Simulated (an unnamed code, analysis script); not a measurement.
# Does BaCo₂As₂ want to be a ferromagnet?

BaCo₂As₂, tetragonal, space group I4/mmm (No. 139), with a = 4.002 Å and c = 12.391 Å. The total spin moment was held at a series of values (the cell holds 5 atoms), computed with PBE in the unnamed code (a plane-wave cutoff of 420 eV and 13 × 13 × 13 k-points). The second plot shows the slope dE/dM, which is the magnetic field needed to hold each moment. Energies count from the state without a moment.

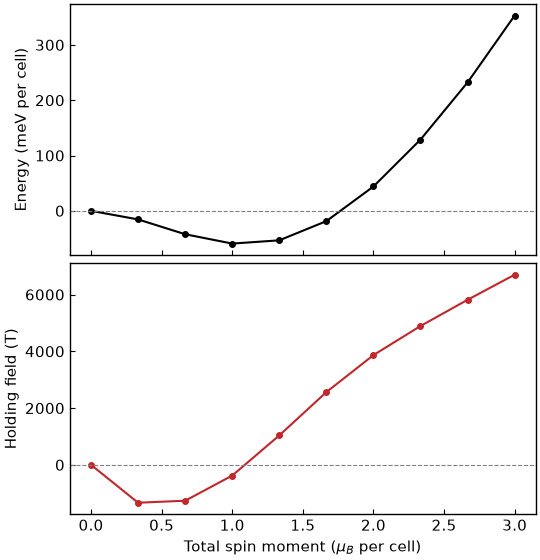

The curve falls from the start: without spin the crystal is unstable towards a moment, as by Stoner's criterion. A run with a free moment settles at 1.10 μB per cell, where the slope vanishes. The lowest point of the curve is 59.2 meV below the state without spin. Holding 3.00 μB would take about 6700 T, far more than any laboratory magnet gives. Antiferromagnetic orders need runs of their own, so this doesn't tell whether one of them lies lower. The cell is a computed one from the Materials Project, not a measured one.

Measured cost of this study's runs, whether or not they are used above (unnamed code, BaCo2As2, 5 atoms, cutoff 420 eV), on shared hosts:

| run | level | k-mesh | hardware | runs | wall time |
| --- | --- | --- | --- | --- | --- |
| SCF, from a saved state | PBE, spin-polarised | 14×14×14 | 2 threads of Arm Neoverse V1 | 1 | 80 s |
| SCF | PBE | 13×13×13 | 1 thread of Arm Neoverse V1 | 2 | 53 to 60 s each |
| SCF | PBE, spin-polarised | 13×13×13 | 1 thread of Arm Neoverse V1 | 13 | 3 to 3.6 min each |

Each time is that of one step. Some steps read the files of earlier runs, which need not all be listed here.
